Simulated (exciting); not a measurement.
Consider CaF2 (Fluorite), space group Fm-3m.

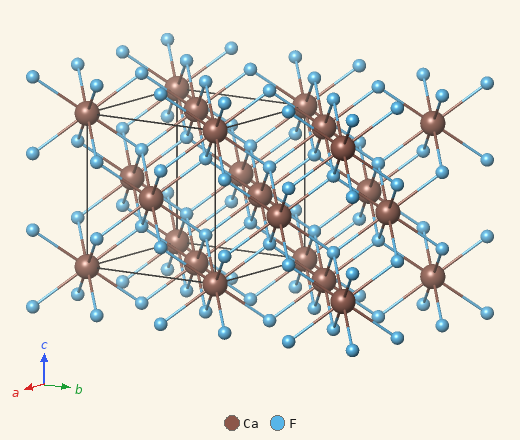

The structure (calcium brown, fluorine blue). 1×2×1 conventional cells are drawn. Some periodic images of atoms are drawn too.

```xyz
3
Lattice="0.0000 2.7310 2.7310 2.7310 0.0000 2.7310 2.7310 2.7310 0.0000" Properties=species:S:1:pos:R:3 pbc="T T T"
Ca    0.0000    0.0000    0.0000
F     4.0965    4.0965    4.0965
F     1.3655    1.3655    1.3655
```

Absorber: atom 2, with 4 Ca at 2.37 Å (tetrahedral, site symmetry -43m). Method: exciting, all-electron LAPW+lo, PBE, exchange and screened direct term (singlet BSE), 3×3×3 shifted k points, 20 conduction bands, |G+q| up to 3 bohr⁻¹, full RPA screening with nempty = 43, Lorentzian half width 0.45 eV.

Q: Predict the F K near-edge structure at this level.

Bound core exciton? Yes on this mesh: the first bright state (over 5 % of the brightest) lies at -1.54 eV from the Kohn–Sham onset and at -2.07 eV from the lowest bare transition of its own mesh; weaker or dark states reach down to -1.70 eV. Maxima (height): -1.5 eV (1.00), 0.3 eV (0.89), 4.9 eV (0.46), 8.0 eV (0.35), 10.3 eV (0.19), 12.6 eV (0.22) and 15.0 eV (0.19).

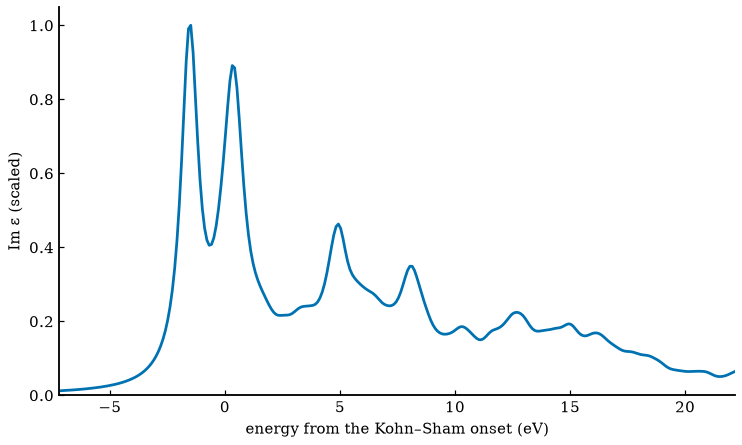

Energy from the Kohn–Sham onset, core level to the lowest empty state found on the meshes used; Im ε in relative units.

With 27 k points the binding energies are rough, and fine structure above the first lines is partly noise of the mesh. The kernel cutoff is low for a compact core orbital, so the effect of exchange is a lower bound. The zero comes from the unshifted 5×5×5 ground-state mesh; it is exact only where the band minimum lies on that mesh. The structure is a published determination, not relaxed.

Wall times in the study that this comes from, which may hold more runs than are used here (exciting, PBE, LAPW, CaF2, 3 atoms), all on 1 thread of Intel Xeon at 2.80GHz (Skylake/Cascade Lake), shared host:

| run | k-mesh | empty bands | runs | wall time |
| --- | --- | --- | --- | --- |
| SCF | 5×5×5 | – | 2 | 32 to 33 s each |
| core-level BSE | 3×3×3 | 20 | 1 | 9.6 min |

Each time is that of one step. Some steps read the files of earlier runs, which need not all be listed here.

[Banner, clock and machine lines of the logs are left out without a mark of their own.]

[Logs are printed without paths, hosts, clocks, repeated set-up lines and the standing remarks that a program may print on its own settings, such as how far it seeks lower states.]

[Hosts, paths, dates, database ids (printed as entryN), source tags and the programs' standing remarks are cut or masked in the printed files.]
